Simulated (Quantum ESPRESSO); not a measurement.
# CaMn2P2: which magnetic order is lowest, part 2 of 3

Wanted: the moments of CaMn2P2 and the energy of each order that was tried.

Quantum ESPRESSO 7.5; PBE; plane waves with GBRV 1.5 PBE potentials, no spin-orbit coupling.

So far, absolute magnetization (μB): step 2 (run 1, typed as ferro ++) 4.39.

## (3) Run 2, typed as antiferro +−

File pw.in:

```
&CONTROL
  calculation = 'scf'
  prefix = 'pwscf'
  outdir = './tmp'
  pseudo_dir = './pseudo'
  disk_io = 'nowf'
  tprnfor = .true.
  tstress = .true.
/
&SYSTEM
  ibrav = 0
  celldm(1) = 8
  nat = 5
  ntyp = 4
  ecutwfc = 40
  ecutrho = 280
  nbnd = 34
  occupations = 'smearing'
  smearing = 'fd'
  degauss = 0.0110248
  nspin = 2
  starting_magnetization(1) = 0
  starting_magnetization(2) = 0.2333
  starting_magnetization(3) = -0.2333
  starting_magnetization(4) = 0
/
&ELECTRONS
  conv_thr = 1d-08
  electron_maxstep = 150
  mixing_beta = 0.3
/
ATOMIC_SPECIES
Ca     40.0780 ca_pbe_v1.uspp.F.UPF
Mn1    54.9380 mn_pbe_v1.5.uspp.F.UPF
Mn2    54.9380 mn_pbe_v1.5.uspp.F.UPF
P      30.9738 p_pbe_v1.5.uspp.F.UPF
CELL_PARAMETERS alat
   0.8963336499612    0.0000000000000    0.0000000000000
  -0.4481668249806    0.7762477111383    0.0000000000000
   0.0000000000000    0.0000000000000    1.6019548509155
ATOMIC_POSITIONS crystal
Ca      0.0000000000    0.0000000000    0.0000000000
Mn1     0.3333333300    0.6666666700    0.6166500000
Mn2     0.6666666700    0.3333333300    0.3833500000
P       0.6666666700    0.3333333300    0.7180050000
P       0.3333333300    0.6666666700    0.2819950000
K_POINTS automatic
10 10 6 0 0 0
```

Launch:

```console
$ OMP_NUM_THREADS=1 mpirun -n 8 pw.x -nk 8 -in pw.in > pw.out
```

The log of the run:

```text
[banner, memory and clock lines left out]
Program PWSCF v.7.5 starts

     Message from routine setup:
     using ibrav=0 with symmetry is DISCOURAGED, use correct ibrav instead

     bravais-lattice index     =            0
     lattice parameter (alat)  =       8.0000  a.u.
     unit-cell volume          =     570.6769 (a.u.)^3
     number of atoms/cell      =            5
     number of atomic types    =            4
     number of electrons       =        50.00
     number of Kohn-Sham states=           34
     kinetic-energy cutoff     =      40.0000  Ry
     charge density cutoff     =     280.0000  Ry
     scf convergence threshold =      1.0E-08
     mixing beta               =       0.3000
     number of iterations used =            8  plain     mixing
     Exchange-correlation=  SLA  PW   PBX  PBC
                           (   1   4   3   4   0   0   0)

     celldm(1)=   8.000000  celldm(2)=   0.000000  celldm(3)=   0.000000
     celldm(4)=   0.000000  celldm(5)=   0.000000  celldm(6)=   0.000000

     crystal axes: (cart. coord. in units of alat)
               a(1) = (   0.896334   0.000000   0.000000 )
               a(2) = (  -0.448167   0.776248   0.000000 )
               a(3) = (   0.000000   0.000000   1.601955 )

     reciprocal axes: (cart. coord. in units 2 pi/alat)
               b(1) = (  1.115656  0.644124 -0.000000 )
               b(2) = (  0.000000  1.288249  0.000000 )
               b(3) = (  0.000000 -0.000000  0.624237 )

     PseudoPot. # 1 for Ca read from file:
     ca_pbe_v1.uspp.F.UPF
     Pseudo is Ultrasoft + core correction, Zval = 10.0

     PseudoPot. # 2 for Mn read from file:
     mn_pbe_v1.5.uspp.F.UPF
     Pseudo is Ultrasoft + core correction, Zval = 15.0

     PseudoPot. # 3 for Mn read from file:
     mn_pbe_v1.5.uspp.F.UPF
     Pseudo is Ultrasoft + core correction, Zval = 15.0

     PseudoPot. # 4 for P  read from file:
     p_pbe_v1.5.uspp.F.UPF
     Pseudo is Ultrasoft + core correction, Zval =  5.0

     atomic species   valence    mass     pseudopotential
     Ca               10.00    40.07800     Ca( 1.00)
     Mn1              15.00    54.93800     Mn( 1.00)
     Mn2              15.00    54.93800     Mn( 1.00)
     P                 5.00    30.97380     P ( 1.00)

     Starting magnetic structure
     atomic species   magnetization
     Ca              0.000
     Mn1             0.233
     Mn2            -0.233
     P               0.000

      6 Sym. Ops. (no inversion) found

   Cartesian axes

     site n.     atom                  positions (alat units)
         1        Ca     tau(   1) = (   0.0000000   0.0000000   0.0000000  )
         2        Mn1    tau(   2) = (  -0.0000000   0.5174985   0.9878455  )
         3        Mn2    tau(   3) = (   0.4481668   0.2587492   0.6141094  )
         4        P      tau(   4) = (   0.4481668   0.2587492   1.1502116  )
         5        P      tau(   5) = (  -0.0000000   0.5174985   0.4517433  )

     number of k points=    72  Fermi-Dirac smearing, width (Ry)=  0.0110
                       cart. coord. in units 2pi/alat
        k(    1) = (   0.0000000   0.0000000   0.0000000), wk =   0.0016667
        k(    2) = (   0.0000000   0.0000000   0.1040396), wk =   0.0033333
        k(    3) = (   0.0000000   0.0000000   0.2080791), wk =   0.0033333
        k(    4) = (   0.0000000   0.0000000  -0.3121187), wk =   0.0016667
        k(    5) = (   0.0000000   0.1288249   0.0000000), wk =   0.0100000
        [... 67 further k-points ...]

     Dense  grid:    44991 G-vectors     FFT dimensions: (  40,  40,  72)

     Smooth grid:    19485 G-vectors     FFT dimensions: (  30,  30,  54)

     Check: negative core charge=   -0.000031
     Generating pointlists ...
     new r_m :   0.2834 (alat units)  2.2669 (a.u.) for type    1
     new r_m :   0.2211 (alat units)  1.7691 (a.u.) for type    2
     new r_m :   0.2211 (alat units)  1.7691 (a.u.) for type    3
     new r_m :   0.2211 (alat units)  1.7691 (a.u.) for type    4

     Initial potential from superposition of free atoms

     starting charge      48.9941, renormalised to      50.0000
     Starting wfcs are   44 randomized atomic wfcs

     Self-consistent Calculation

     iteration #  1     ecut=    40.00 Ry     beta= 0.30
     Davidson diagonalization with overlap
     ethr =  1.00E-02,  avg # of iterations =  2.8

     total energy              =    -528.31866020 Ry
     estimated scf accuracy    <       1.46464580 Ry

     total magnetization       =    -0.00 Bohr mag/cell
     absolute magnetization    =     5.77 Bohr mag/cell

     iteration #  2     ecut=    40.00 Ry     beta= 0.30
     Davidson diagonalization with overlap
     ethr =  2.93E-03,  avg # of iterations =  2.5

     total energy              =    -528.46550223 Ry
     estimated scf accuracy    <       1.00566674 Ry

     total magnetization       =     0.00 Bohr mag/cell
     absolute magnetization    =     5.50 Bohr mag/cell

     [... further iterations left out ...]

     iteration # 16     ecut=    40.00 Ry     beta= 0.30
     Davidson diagonalization with overlap
     ethr =  4.78E-11,  avg # of iterations =  4.5

     total energy              =    -528.64563185 Ry
     estimated scf accuracy    <       0.00000009 Ry

     total magnetization       =     0.00 Bohr mag/cell
     absolute magnetization    =     5.53 Bohr mag/cell

     iteration # 17     ecut=    40.00 Ry     beta= 0.30
     Davidson diagonalization with overlap
     ethr =  4.78E-11,  avg # of iterations =  1.7

     Magnetic moment per site  (integrated on atomic sphere of radius R)
     atom   1 (R=0.283)  charge=  8.3518  magn=  0.0000
     atom   2 (R=0.221)  charge= 12.8485  magn=  2.3332
     atom   3 (R=0.221)  charge= 12.8485  magn= -2.3332
     atom   4 (R=0.221)  charge=  2.7106  magn= -0.0266
     atom   5 (R=0.221)  charge=  2.7106  magn=  0.0266

     End of self-consistent calculation

     Number of k-points >= 100: set verbosity='high' to print the bands.

     the Fermi energy is    11.1065 ev

!    total energy              =    -528.64563186 Ry
     estimated scf accuracy    <          8.2E-09 Ry
     smearing contrib. (-TS)   =      -0.01959741 Ry
     internal energy E=F+TS    =    -528.62603445 Ry

     The total energy is F=E-TS. E is the sum of the following terms:
     one-electron contribution =    -340.01119392 Ry
     hartree contribution      =     188.80806010 Ry
     xc contribution           =     -77.25179301 Ry
     ewald contribution        =    -300.17110763 Ry

     total magnetization       =    -0.00 Bohr mag/cell
     absolute magnetization    =     5.53 Bohr mag/cell

     convergence has been achieved in  17 iterations

     Forces acting on atoms (cartesian axes, Ry/au):

     atom    1 type  1   force =     0.00000000    0.00000000   -0.00000430
     atom    2 type  2   force =     0.00000000    0.00000000   -0.00172017
     atom    3 type  3   force =     0.00000000    0.00000000    0.00171267
     atom    4 type  4   force =     0.00000000    0.00000000    0.00130264
     atom    5 type  4   force =     0.00000000   -0.00000000   -0.00129084

     Total force =     0.003042     Total SCF correction =     0.000240

     Computing stress (Cartesian axis) and pressure

          total   stress  (Ry/bohr**3)                   (kbar)     P=       37.74
   0.00037276  -0.00000000   0.00000000           54.83       -0.00        0.00
  -0.00000000   0.00037276   0.00000000           -0.00       54.83        0.00
   0.00000000   0.00000000   0.00002407            0.00        0.00        3.54
```

The job ended after 88 s (8 MPI ranks of Intel Xeon at 2.70GHz, shared host; peak memory 1.1 GiB).

Spin moment in the atom's sphere by atom:

| atom | spin moment in the atom's sphere (μB) |
| --- | --- |
| Ca1 | 0.00 |
| Mn2 | 2.33 |
| Mn3 | -2.33 |
| P4 | -0.03 |
| P5 | 0.03 |

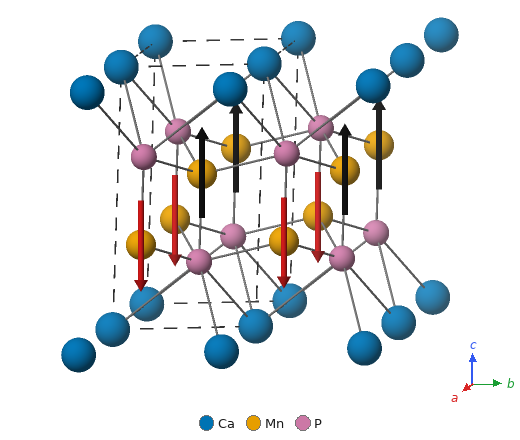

Spin moment in the atom's sphere as arrows, the longest 2.33 μB. Up and down stand for the sign. Arrows give size and sign along the axis of quantisation, drawn up and down the page. The two directions have two colours. Bonds to atoms that aren't drawn are left out. 2×2×1 cells are drawn. Some periodic images of atoms are drawn too.

Numbers from this step:

```
smearing term TS       : 0.2666 eV
pressure               : 3.774 GPa
magnetization          : 0 μB
absolute magnetization : 5.528 μB
final state            : antiferromagnetic
```

## (4) Run 3 (antiferro q=(0,0,1/2) +−+−)

The cell is doubled to 10 atoms to hold this order. The wavevector q is in fractions of the reciprocal vectors of the crystal's primitive cell, as the cells of these inputs are built from it; moments change sign between cells as cos(2π q·R).

File pw.in:

```
&CONTROL
  calculation = 'scf'
  prefix = 'pwscf'
  outdir = './tmp'
  pseudo_dir = './pseudo'
  disk_io = 'nowf'
  tprnfor = .true.
  tstress = .true.
/
&SYSTEM
  ibrav = 0
  celldm(1) = 8
  nat = 10
  ntyp = 4
  ecutwfc = 40
  ecutrho = 280
  nbnd = 64
  occupations = 'smearing'
  smearing = 'fd'
  degauss = 0.0110248
  nspin = 2
  starting_magnetization(1) = 0
  starting_magnetization(2) = 0.2333
  starting_magnetization(3) = -0.2333
  starting_magnetization(4) = 0
/
&ELECTRONS
  conv_thr = 2d-08
  electron_maxstep = 150
  mixing_beta = 0.3
/
ATOMIC_SPECIES
Ca     40.0780 ca_pbe_v1.uspp.F.UPF
Mn1    54.9380 mn_pbe_v1.5.uspp.F.UPF
Mn2    54.9380 mn_pbe_v1.5.uspp.F.UPF
P      30.9738 p_pbe_v1.5.uspp.F.UPF
CELL_PARAMETERS alat
   0.8963336499612    0.0000000000000    0.0000000000000
  -0.4481668249806    0.7762477111383    0.0000000000000
   0.0000000000000    0.0000000000000    3.2039097018310
ATOMIC_POSITIONS crystal
Ca      0.0000000000    0.0000000000    0.0000000000
Ca      0.0000000000    0.0000000000    0.5000000000
Mn1     0.3333333300    0.6666666700    0.3083250000
Mn2     0.3333333300    0.6666666700    0.8083250000
Mn1     0.6666666700    0.3333333300    0.1916750000
Mn2     0.6666666700    0.3333333300    0.6916750000
P       0.6666666700    0.3333333300    0.3590025000
P       0.6666666700    0.3333333300    0.8590025000
P       0.3333333300    0.6666666700    0.1409975000
P       0.3333333300    0.6666666700    0.6409975000
K_POINTS automatic
10 10 3 0 0 0
```

The log of the run:

```text
     [... lines left out ...]
Program PWSCF v.7.5 starts
     [... lines left out ...]
     number of atoms/cell      =           10
     [... lines left out ...]
     number of electrons       =       100.00
     number of Kohn-Sham states=           64
     kinetic-energy cutoff     =      40.0000  Ry
     charge density cutoff     =     280.0000  Ry
     scf convergence threshold =      2.0E-08
     [... lines left out ...]
     12 Sym. Ops., with inversion, found ( 6 have fractional translation)
     [... lines left out ...]
     number of k points=    36  Fermi-Dirac smearing, width (Ry)=  0.0110
     [... lines left out ...]
     iteration # 18     ecut=    40.00 Ry     beta= 0.30
     [... lines left out ...]
     Magnetic moment per site  (integrated on atomic sphere of radius R)
     atom   1 (R=0.283)  charge=  8.3549  magn=  0.0000
     atom   2 (R=0.283)  charge=  8.3549  magn=  0.0000
     atom   3 (R=0.221)  charge= 12.8534  magn=  1.9152
     atom   4 (R=0.221)  charge= 12.8534  magn= -1.9153
     atom   5 (R=0.221)  charge= 12.8534  magn=  1.9152
     atom   6 (R=0.221)  charge= 12.8534  magn= -1.9153
     atom   7 (R=0.221)  charge=  2.6935  magn= -0.0786
     atom   8 (R=0.221)  charge=  2.6935  magn=  0.0786
     atom   9 (R=0.221)  charge=  2.6935  magn= -0.0786
     atom  10 (R=0.221)  charge=  2.6935  magn=  0.0786
     [... lines left out ...]
     the Fermi energy is    11.0484 ev
!    total energy              =   -1057.28981132 Ry
     estimated scf accuracy    <       0.00000002 Ry
     smearing contrib. (-TS)   =      -0.03669763 Ry
     [... lines left out ...]
     total magnetization       =    -0.00 Bohr mag/cell
     absolute magnetization    =     9.10 Bohr mag/cell
     convergence has been achieved in  18 iterations
     [... lines left out ...]
     Total force =     0.003957     Total SCF correction =     0.000456
     [... lines left out ...]
          total   stress  (Ry/bohr**3)                   (kbar)     P=        0.03
     [... lines left out ...]
```

The job ended after 3.4 min (8 MPI ranks; peak memory 1.7 GiB; 27 min of CPU time).

Spin moment in the atom's sphere by atom:

| atom | spin moment in the atom's sphere (μB) |
| --- | --- |
| Ca1 | 0.00 |
| Ca2 | 0.00 |
| Mn3 | 1.92 |
| Mn4 | -1.92 |
| Mn5 | 1.92 |
| Mn6 | -1.92 |
| P7 | -0.08 |
| P8 | 0.08 |
| P9 | -0.08 |
| P10 | 0.08 |

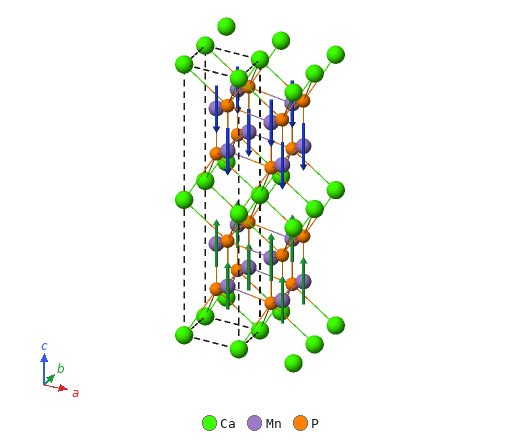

Spin moment in the atom's sphere as arrows, the longest 1.92 μB. Up and down stand for the sign. Arrows give size and sign along the axis of quantisation, drawn up and down the page. The two directions have two colours. Bonds to atoms that aren't drawn are left out. 2×2×1 cells are drawn. Some periodic images of atoms are drawn too.

Read from the output:

| Item | Value |
| --- | --- |
| smearing term TS | 0.4993 eV |
| pressure | 0.003 GPa |
| magnetization | 0 μB |
| absolute magnetization | 9.104 μB |
| final state | antiferromagnetic |

## (5) Run 4 (antiferro q=(0,1/2,0) +−+−)

The cell is doubled to 10 atoms to hold this order.

File pw.in:

```
&CONTROL
  calculation = 'scf'
  prefix = 'pwscf'
  outdir = './tmp'
  pseudo_dir = './pseudo'
  disk_io = 'nowf'
  tprnfor = .true.
  tstress = .true.
/
&SYSTEM
  ibrav = 0
  celldm(1) = 8
  nat = 10
  ntyp = 4
  ecutwfc = 40
  ecutrho = 280
  nbnd = 64
  occupations = 'smearing'
  smearing = 'fd'
  degauss = 0.0110248
  nspin = 2
  starting_magnetization(1) = 0
  starting_magnetization(2) = 0.2333
  starting_magnetization(3) = -0.2333
  starting_magnetization(4) = 0
/
&ELECTRONS
  conv_thr = 2d-08
  electron_maxstep = 150
  mixing_beta = 0.3
/
ATOMIC_SPECIES
Ca     40.0780 ca_pbe_v1.uspp.F.UPF
Mn1    54.9380 mn_pbe_v1.5.uspp.F.UPF
Mn2    54.9380 mn_pbe_v1.5.uspp.F.UPF
P      30.9738 p_pbe_v1.5.uspp.F.UPF
CELL_PARAMETERS alat
   0.8963336499612    0.0000000000000    0.0000000000000
  -0.8963336499612    1.5524954222766    0.0000000000000
   0.0000000000000    0.0000000000000    1.6019548509155
ATOMIC_POSITIONS crystal
Ca      0.0000000000    0.0000000000    0.0000000000
Ca      0.0000000000    0.5000000000    0.0000000000
Mn1     0.3333333300    0.3333333350    0.6166500000
Mn2     0.3333333300    0.8333333350    0.6166500000
Mn1     0.6666666700    0.1666666650    0.3833500000
Mn2     0.6666666700    0.6666666650    0.3833500000
P       0.6666666700    0.1666666650    0.7180050000
P       0.6666666700    0.6666666650    0.7180050000
P       0.3333333300    0.3333333350    0.2819950000
P       0.3333333300    0.8333333350    0.2819950000
K_POINTS automatic
10 5 6 0 0 0
```

The log of the run:

```text
     [... lines left out ...]
Program PWSCF v.7.5 starts
     [... lines left out ...]
     number of atoms/cell      =           10
     [... lines left out ...]
     number of electrons       =       100.00
     number of Kohn-Sham states=           64
     kinetic-energy cutoff     =      40.0000  Ry
     charge density cutoff     =     280.0000  Ry
     scf convergence threshold =      2.0E-08
     [... lines left out ...]
      4 Sym. Ops., with inversion, found ( 2 have fractional translation)
     [... lines left out ...]
     number of k points=    96  Fermi-Dirac smearing, width (Ry)=  0.0110
     [... lines left out ...]
     iteration # 19     ecut=    40.00 Ry     beta= 0.30
     [... lines left out ...]
     Magnetic moment per site  (integrated on atomic sphere of radius R)
     atom   1 (R=0.283)  charge=  8.3532  magn=  0.0000
     atom   2 (R=0.283)  charge=  8.3532  magn=  0.0000
     atom   3 (R=0.221)  charge= 12.8533  magn=  1.9705
     atom   4 (R=0.221)  charge= 12.8533  magn= -1.9704
     atom   5 (R=0.221)  charge= 12.8533  magn=  1.9705
     atom   6 (R=0.221)  charge= 12.8533  magn= -1.9704
     atom   7 (R=0.221)  charge=  2.6992  magn= -0.0385
     atom   8 (R=0.221)  charge=  2.6991  magn=  0.0385
     atom   9 (R=0.221)  charge=  2.6992  magn= -0.0385
     atom  10 (R=0.221)  charge=  2.6991  magn=  0.0385
     [... lines left out ...]
     the Fermi energy is    11.0305 ev
!    total energy              =   -1057.27843059 Ry
     estimated scf accuracy    <       0.00000002 Ry
     smearing contrib. (-TS)   =      -0.04377438 Ry
     [... lines left out ...]
     total magnetization       =     0.00 Bohr mag/cell
     absolute magnetization    =     9.29 Bohr mag/cell
     convergence has been achieved in  19 iterations
     [... lines left out ...]
     Total force =     0.016235     Total SCF correction =     0.000458
     [... lines left out ...]
          total   stress  (Ry/bohr**3)                   (kbar)     P=       11.12
     [... lines left out ...]
```

Elapsed: 9.2 min, on 8 MPI ranks; peak memory 2.3 GiB; 74 min of CPU time.

Read from the output:

| Item | Value |
| --- | --- |
| smearing term TS | 0.5956 eV |
| pressure | 1.112 GPa |
| magnetization | 0 μB |
| absolute magnetization | 9.294 μB |
| final state | antiferromagnetic |
| largest moment | 1.971 μB |

## (6) Start 5: antiferro q=(0,1/2,0) +−−+

The cell is doubled to 10 atoms to hold this order.

Changes to pw.in since step 5:

```diff
@@ -45,4 +45,4 @@
 Mn2     0.3333333300    0.8333333350    0.6166500000
-Mn1     0.6666666700    0.1666666650    0.3833500000
-Mn2     0.6666666700    0.6666666650    0.3833500000
+Mn2     0.6666666700    0.1666666650    0.3833500000
+Mn1     0.6666666700    0.6666666650    0.3833500000
 P       0.6666666700    0.1666666650    0.7180050000
```

The log of the run:

```text
     [... lines left out ...]
Program PWSCF v.7.5 starts
     [... lines left out ...]
     number of atoms/cell      =           10
     [... lines left out ...]
     number of electrons       =       100.00
     number of Kohn-Sham states=           64
     kinetic-energy cutoff     =      40.0000  Ry
     charge density cutoff     =     280.0000  Ry
     scf convergence threshold =      2.0E-08
     [... lines left out ...]
      4 Sym. Ops., with inversion, found
     [... lines left out ...]
     number of k points=    96  Fermi-Dirac smearing, width (Ry)=  0.0110
     [... lines left out ...]
     iteration # 18     ecut=    40.00 Ry     beta= 0.30
     [... lines left out ...]
     Magnetic moment per site  (integrated on atomic sphere of radius R)
     atom   1 (R=0.283)  charge=  8.3528  magn=  0.0070
     atom   2 (R=0.283)  charge=  8.3528  magn= -0.0070
     atom   3 (R=0.221)  charge= 12.8510  magn=  2.0747
     atom   4 (R=0.221)  charge= 12.8510  magn= -2.0752
     atom   5 (R=0.221)  charge= 12.8510  magn= -2.0752
     atom   6 (R=0.221)  charge= 12.8510  magn=  2.0747
     atom   7 (R=0.221)  charge=  2.7047  magn=  0.0061
     atom   8 (R=0.221)  charge=  2.7047  magn= -0.0061
     atom   9 (R=0.221)  charge=  2.7047  magn= -0.0061
     atom  10 (R=0.221)  charge=  2.7047  magn=  0.0061
     [... lines left out ...]
     the Fermi energy is    11.0777 ev
!    total energy              =   -1057.28089125 Ry
     estimated scf accuracy    <       0.00000002 Ry
     smearing contrib. (-TS)   =      -0.04676788 Ry
     [... lines left out ...]
     total magnetization       =    -0.00 Bohr mag/cell
     absolute magnetization    =     9.81 Bohr mag/cell
     convergence has been achieved in  18 iterations
     [... lines left out ...]
     Total force =     0.014723     Total SCF correction =     0.000413
     [... lines left out ...]
          total   stress  (Ry/bohr**3)                   (kbar)     P=       20.68
     [... lines left out ...]
```

It took 7.3 min on 8 MPI ranks; peak memory 2.3 GiB; 58 min of CPU time.

Numbers from this step:

```yaml
smearing_term_ts: 0.6363 eV
pressure: 2.068 GPa
magnetization: 0 μB
absolute_magnetization: 9.812 μB
final_state: antiferromagnetic
largest_moment: 2.075 μB
```

[end of part 2 of 3]

[Logs and program files are shortened in this print: banners, set-up blocks, solver, clock and traceback lines can be left out without a mark of their own.]

[Logs are printed without paths, hosts, clocks, repeated set-up lines and the standing remarks that a program may print on its own settings, such as how far it seeks lower states.]

[Hosts, paths, dates, database ids (printed as entryN), source tags and the programs' standing remarks are cut or masked in the printed files.]

[Where a cell is said to come from a database of computed structures, the database is the Materials Project.]
